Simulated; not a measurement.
# CH₃BTe: a spread of methods and bases

How do the results and run time of CH₃BTe respond when the settings are drawn wide?

Method: the settings change from run to run; program: unnamed code, Gaussian basis.

1 further run of the same task is left out (for a known fault of the program).

## 1. The molecule

An earlier PBE0-D4 in a triple-zeta def2 set relaxation fixed the geometry. Te takes a core potential in def2 sets; no spin-orbit term is included.

SMILES `B1C[Te]1`, 6 atoms, charge 0, spin multiplicity 1.

Atoms are counted from 1 here; the program's logs count them from 0.

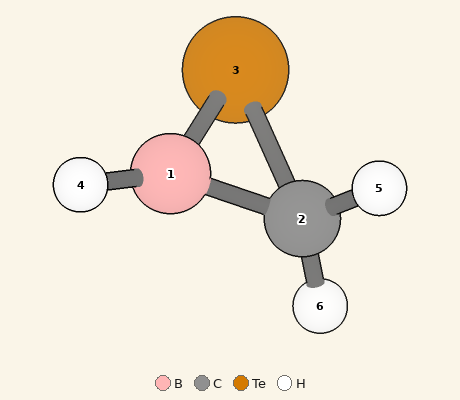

The geometry (boron pink, carbon grey, tellurium orange, hydrogen white); atoms are numbered from 1 in the order of the file.

Geometry (Å):

```
B    -0.47712   -0.59676   -0.47677
C     0.18557    0.58551    0.20676
Te    1.04785   -1.40562    0.71052
H    -1.32651   -0.94147   -1.22493
H     0.88646    1.22306   -0.32449
H    -0.27415    1.07130    1.06271
```

## 2. r2SCAN50/STO-3G

Set apart from the defaults: a grid of angular degree 23, relativity set to none.

The input, in.yaml:

```yaml
crystal:
  periodic: [false, false, false]
  atoms:
    - {symbol: B, position_ang: [-0.477120, -0.596765, -0.476774]}
    - {symbol: C, position_ang: [0.185566, 0.585506, 0.206764]}
    - {symbol: Te, position_ang: [1.047855, -1.405625, 0.710519]}
    - {symbol: H, position_ang: [-1.326512, -0.941475, -1.224930]}
    - {symbol: H, position_ang: [0.886465, 1.223060, -0.324486]}
    - {symbol: H, position_ang: [-0.274153, 1.071300, 1.062707]}
basis:
  gaussian: {orbitals: STO-3G, final_grid: {core_spheres: 8, valence_spheres: 7, degree: 23}}
hamiltonian: {xc: {name: r2SCAN50}, pseudopotentials: {relativity: none}}
output: {forces: true}
```

On the command line:

```sh
$ dft run in.yaml --threads 2 --pin off --events-out ev --progress --plain --max-ram 4352MiB
```

Standard output:

```text
Functional definition: r2SCAN50
  name "r2SCAN50"
  cite "Bursch, Neugebauer, Ehlert & Grimme, J. Chem. Phys. 156, 134105 (2022) doi:10.1063/5.0086040"
  cite "Furness, Kaplan, Ning, Perdew & Sun, J. Phys. Chem. Lett. 11, 8208 (2020) doi:10.1021/acs.jpclett.0c02405"
  cite "Furness, Kaplan, Ning, Perdew & Sun, J. Phys. Chem. Lett. 11, 9248 (2020) doi:10.1021/acs.jpclett.0c03077"
  parent r2scan
  parameter a = 0.5
  parameter k0 = 0.174
  parameter k1 = 0.065
  parameter a1 = 4.9479
  exchange = (1 - a)*r2scan_x(k0 = k0, k1 = k1, a1 = a1) + a*exact_x
  correlation = r2scan_c
462 factors; integrals over basis functions are off by at most 7.0e-5 eV
mean field evaluation 1: about -179963.1110 eV, gradient 1.7e1 eV
mean field evaluation 2: about -179962.0963 eV, gradient 2.5e1 eV
mean field evaluation 4: about -179964.5478 eV, gradient 1.6e-1 eV
mean field evaluation 8: about -179964.5268 eV, gradient 4.6e-3 eV
mean field -179964.52679339 eV, -6613.5743753196 hartree, gradient 7.0e-5 eV, S^2 0.000000; 0 other end points of the search recorded, 0 dependent functions left out
the calculation of the forces begins
reference -179964.52679648 eV, -6613.5743754330 hartree; 33, 33 occupied and 7, 7 virtual orbitals, 462 factors
Total energy: -179964.52679648 eV, -6613.5743754330 hartree
Atom 0 at    -0.477120    -0.596765    -0.476774 Å, force     0.051948    -1.026293    -0.069201 eV/Å
Atom 1 at     0.185566     0.585506     0.206764 Å, force     0.704782    -0.863923     0.496372 eV/Å
Atom 2 at     1.047855    -1.405625     0.710519 Å, force    -1.092042     1.207720    -0.781581 eV/Å
Atom 3 at    -1.326512    -0.941475    -1.224930 Å, force     0.573419     0.428752     0.526463 eV/Å
Atom 4 at     0.886465     1.223060    -0.324486 Å, force    -0.146397     0.123152    -0.053651 eV/Å
Atom 5 at    -0.274153     1.071300     1.062707 Å, force    -0.091709     0.130591    -0.118401 eV/Å
Dipole moment:    -0.166487     0.282270    -0.108415 e Å
```

It took 1.1 s on 2 threads of Arm Neoverse V1, shared host.

Largest force 1.806 eV/Å, dipole 1.66 D.

## 3. revPBE0/x2c-TZVPPall

Set apart from the defaults: D4 dispersion.

in.yaml: that of step 2 with these lines changed.

```diff
@@ -10,4 +10,4 @@
 basis:
-  gaussian: {orbitals: STO-3G, final_grid: {core_spheres: 8, valence_spheres: 7, degree: 23}}
-hamiltonian: {xc: {name: r2SCAN50}, pseudopotentials: {relativity: none}}
+  gaussian: {orbitals: x2c-TZVPPall}
+hamiltonian: {xc: {name: revPBE0}, dispersion: d4}
 output: {forces: true}
```

Same command.

Standard output:

```text
Functional definition: revPBE0
  name "revPBE0"
  cite "Zhang & Yang, Phys. Rev. Lett. 80, 890 (1998) doi:10.1103/PhysRevLett.80.890"
  cite "Adamo & Barone, J. Chem. Phys. 110, 6158 (1999) doi:10.1063/1.478522"
  cite "Perdew, Burke & Ernzerhof, Phys. Rev. Lett. 77, 3865 (1996) doi:10.1103/PhysRevLett.77.3865"
  parameter a = 0.25
  parameter kappa = 1.245
  parameter beta = 0.06672455060314922
  exchange = (1 - a)*pbe_x(kappa = kappa, mu = beta*pi^2/3) + a*exact_x
  correlation = pbe_c(beta = beta)
1130 factors; their error is unknown
mean field evaluation 1: about -186618.4786 eV, gradient 6.5e1 eV
mean field evaluation 2: about -186593.3250 eV, gradient 1.1e2 eV
mean field evaluation 4: about -186629.3966 eV, gradient 5.0e0 eV
mean field evaluation 8: about -186629.4311 eV, gradient 1.3e-1 eV
mean field evaluation 16: about -186629.7438 eV, gradient 1.5e-3 eV
mean field -186629.74382956 eV, -6858.5165835526 hartree, gradient 4.2e-5 eV, S^2 0.000000; 0 other end points of the search recorded, 0 dependent functions left out
the calculation of the forces begins
reference -186629.74386102 eV, -6858.5165847087 hartree; 33, 33 occupied and 131, 131 virtual orbitals, 1130 factors
Total energy: -186630.03636909 eV, -6858.5273341820 hartree
Relativity: scalar
Atom 0 at    -0.477120    -0.596765    -0.476774 Å, force    -0.102220    -0.059117    -0.092358 eV/Å
Atom 1 at     0.185566     0.585506     0.206764 Å, force     0.017575     0.165142     0.033546 eV/Å
Atom 2 at     1.047855    -1.405625     0.710519 Å, force     0.084855    -0.088659     0.061274 eV/Å
Atom 3 at    -1.326512    -0.941475    -1.224930 Å, force     0.000072     0.005425     0.000632 eV/Å
Atom 4 at     0.886465     1.223060    -0.324486 Å, force    -0.008317    -0.012591     0.008015 eV/Å
Atom 5 at    -0.274153     1.071300     1.062707 Å, force     0.008035    -0.010200    -0.011108 eV/Å
Dipole moment:    -0.043450     0.193817    -0.015155 e Å
```

It took 5.5 s on 2 threads of Arm Neoverse V1, shared host; peak memory 0.38 GiB.

Largest force 0.169 eV/Å, dipole 0.96 D.

## 4. B3LYP5/def2-SVP

Options: high accuracy.

in.yaml: that of step 3 with these lines changed.

```diff
@@ -10,4 +10,4 @@
 basis:
-  gaussian: {orbitals: x2c-TZVPPall}
-hamiltonian: {xc: {name: revPBE0}, dispersion: d4}
-output: {forces: true}
+  gaussian: {orbitals: def2-SVP}
+hamiltonian: {xc: {name: B3LYP5}}
+accuracy: high
```

Launched as before.

Standard output:

```text
Functional definition: B3LYP5
  name "B3LYP5"
  cite "Stephens, Devlin, Chabalowski & Frisch, J. Phys. Chem. 98, 11623 (1994) doi:10.1021/j100096a001"
  cite "Becke, Phys. Rev. A 38, 3098 (1988) doi:10.1103/PhysRevA.38.3098"
  cite "Lee, Yang & Parr, Phys. Rev. B 37, 785 (1988) doi:10.1103/PhysRevB.37.785"
  cite "Vosko, Wilk & Nusair, Can. J. Phys. 58, 1200 (1980) doi:10.1139/p80-159"
  parameter a0 = 0.2
  parameter ax = 0.72
  parameter ac = 0.81
  exchange = (1 - a0 - ax)*slater_x + ax*b88_x + a0*exact_x
  correlation = (1 - ac)*vwn5_c + ac*lyp_c
1683 factors; integrals over basis functions are off by at most 3.2e-9 eV
mean field evaluation 1: about -9042.7245 eV, gradient 5.6e1 eV
mean field evaluation 2: about -9021.1019 eV, gradient 9.2e1 eV
mean field evaluation 4: about -9051.6909 eV, gradient 4.7e0 eV
mean field evaluation 8: about -9051.8673 eV, gradient 3.3e-1 eV
mean field evaluation 16: about -9051.8677 eV, gradient 3.9e-5 eV
mean field -9051.86769981 eV, -332.6500023917 hartree, gradient 9.6e-8 eV, S^2 0.000000; 0 other end points of the search recorded, 0 dependent functions left out
reference -9051.86773304 eV, -332.6500036130 hartree; 19, 19 occupied and 50, 50 virtual orbitals, 1683 factors
Total energy: -9051.86773304 eV, -332.6500036130 hartree
```

Run time: 3.3 s. Hardware: 2 threads of Arm Neoverse V1, shared host.

## 5. B3LYP5/STO-3G

This run has coordinates scaled by 1.12, the search for lower states set to light.

The input, in.yaml:

```yaml
crystal:
  periodic: [false, false, false]
  atoms:
    - {symbol: B, position_ang: [-0.534374, -0.668377, -0.533987]}
    - {symbol: C, position_ang: [0.207834, 0.655766, 0.231576]}
    - {symbol: Te, position_ang: [1.173598, -1.574299, 0.795781]}
    - {symbol: H, position_ang: [-1.485694, -1.054452, -1.371921]}
    - {symbol: H, position_ang: [0.992841, 1.369827, -0.363425]}
    - {symbol: H, position_ang: [-0.307051, 1.199856, 1.190232]}
basis:
  gaussian: {orbitals: STO-3G}
hamiltonian: {xc: {name: B3LYP5}}
scf: {lower_state_search: light}
```

Launched as before.

Standard output:

```text
Functional definition: B3LYP5
  name "B3LYP5"
  cite "Stephens, Devlin, Chabalowski & Frisch, J. Phys. Chem. 98, 11623 (1994) doi:10.1021/j100096a001"
  cite "Becke, Phys. Rev. A 38, 3098 (1988) doi:10.1103/PhysRevA.38.3098"
  cite "Lee, Yang & Parr, Phys. Rev. B 37, 785 (1988) doi:10.1103/PhysRevB.37.785"
  cite "Vosko, Wilk & Nusair, Can. J. Phys. 58, 1200 (1980) doi:10.1139/p80-159"
  parameter a0 = 0.2
  parameter ax = 0.72
  parameter ac = 0.81
  exchange = (1 - a0 - ax)*slater_x + ax*b88_x + a0*exact_x
  correlation = (1 - ac)*vwn5_c + ac*lyp_c
459 factors; integrals over basis functions are off by at most 6.2e-5 eV
mean field evaluation 1: about -179943.1918 eV, gradient 2.0e1 eV
mean field evaluation 2: about -179912.1255 eV, gradient 8.6e1 eV
mean field evaluation 4: about -179945.2857 eV, gradient 3.2e0 eV
mean field evaluation 8: about -179945.2454 eV, gradient 5.9e-2 eV
mean field -179945.24543727 eV, -6612.8657985514 hartree, gradient 3.5e-6 eV, S^2 0.000000; 0 other end points of the search recorded, 0 dependent functions left out
reference -179945.24561177 eV, -6612.8658049644 hartree; 33, 33 occupied and 7, 7 virtual orbitals, 459 factors
Total energy: -179945.24561177 eV, -6612.8658049644 hartree
```

Run time: 0.65 s. Hardware: 2 threads of Arm Neoverse V1, shared host.

## 6. B97M-V/def2-mTZVP

The input, in.yaml:

```yaml
crystal:
  periodic: [false, false, false]
  atoms:
    - {symbol: B, position_ang: [-0.477120, -0.596765, -0.476774]}
    - {symbol: C, position_ang: [0.185566, 0.585506, 0.206764]}
    - {symbol: Te, position_ang: [1.047855, -1.405625, 0.710519]}
    - {symbol: H, position_ang: [-1.326512, -0.941475, -1.224930]}
    - {symbol: H, position_ang: [0.886465, 1.223060, -0.324486]}
    - {symbol: H, position_ang: [-0.274153, 1.071300, 1.062707]}
basis:
  gaussian: {orbitals: def2-mTZVP}
hamiltonian: {xc: {name: B97M-V}}
output: {forces: true}
```

Same command.

Standard output:

```text
Functional definition: B97M-V
  name "B97M-V"
  cite "Mardirossian & Head-Gordon, J. Chem. Phys. 142, 074111 (2015) doi:10.1063/1.4907719"
  cite "Becke, J. Chem. Phys. 107, 8554 (1997) doi:10.1063/1.475007"
  cite "Vydrov & Van Voorhis, J. Chem. Phys. 133, 244103 (2010) doi:10.1063/1.3521275"
  # Of w^i u^j: cxij and so on, Table III.
  parameter cx00 = 1.000
  parameter cx01 = 1.308
  parameter cx02 = 1.901
  parameter cx10 = 0.416
  parameter cx11 = 3.070
  parameter css00 = 1.000
  parameter css02 = -1.855
  parameter css10 = -5.668
  parameter css32 = -20.497
  parameter css42 = -20.364
  parameter cos00 = 1.000
  parameter cos01 = 1.573
  parameter cos03 = -6.298
  parameter cos10 = 2.535
  parameter cos32 = -6.427
  parameter b = 6.0
  parameter c = 0.01
  gx(w, u) = cx00 + cx01*u + cx02*u^2 + (cx10 + cx11*u)*w
  gss(w, u) = css00 + css02*u^2 + css10*w + (css32*w^3 + css42*w^4)*u^2
  gos(w, u) = cos00 + cos01*u + cos03*u^3 + cos10*w + cos32*w^3*u^2
  exchange = spin_sum(e_x_unif_s*gx(b97_w, b97_u_x))
  correlation = spin_sum(e_c_pw_mod_same_spin*gss(b97_w, b97_u_same))
      + integral(e_c_pw_mod_opposite_spin*gos(b97_w_opposite, b97_u_opposite)) + vv10(b, c)
850 factors; their error is unknown
mean field evaluation 1: about -9037.2901 eV, gradient 7.7e1 eV
mean field evaluation 2: about -8930.3598 eV, gradient 1.6e2 eV
mean field evaluation 4: about -9055.0421 eV, gradient 7.6e0 eV
mean field evaluation 8: about -9055.2352 eV, gradient 2.6e-1 eV
mean field evaluation 16: about -9055.0842 eV, gradient 2.9e-3 eV
mean field -9055.08424640 eV, -332.7682082986 hartree, gradient 1.5e-5 eV, S^2 0.000000; 0 other end points of the search recorded, 0 dependent functions left out
the calculation of the forces begins
reference -9055.08429942 eV, -332.7682102472 hartree; 19, 19 occupied and 64, 64 virtual orbitals, 850 factors
Total energy: -9055.08429942 eV, -332.7682102472 hartree
Atom 0 at    -0.477120    -0.596765    -0.476774 Å, force    -0.088057     0.098990    -0.063255 eV/Å
Atom 1 at     0.185566     0.585506     0.206764 Å, force    -0.085506     0.117798    -0.057830 eV/Å
Atom 2 at     1.047855    -1.405625     0.710519 Å, force     0.179015    -0.207350     0.127071 eV/Å
Atom 3 at    -1.326512    -0.941475    -1.224930 Å, force     0.028495     0.042398     0.028449 eV/Å
Atom 4 at     0.886465     1.223060    -0.324486 Å, force    -0.109979    -0.038215     0.093722 eV/Å
Atom 5 at    -0.274153     1.071300     1.062707 Å, force     0.076033    -0.013622    -0.128157 eV/Å
Dipole moment:    -0.012735     0.174657     0.008445 e Å
```

It took 6.5 s on 2 threads of Arm Neoverse V1, shared host.

Largest force 0.302 eV/Å, dipole 0.84 D.

(Continued in part 2 of 2.)
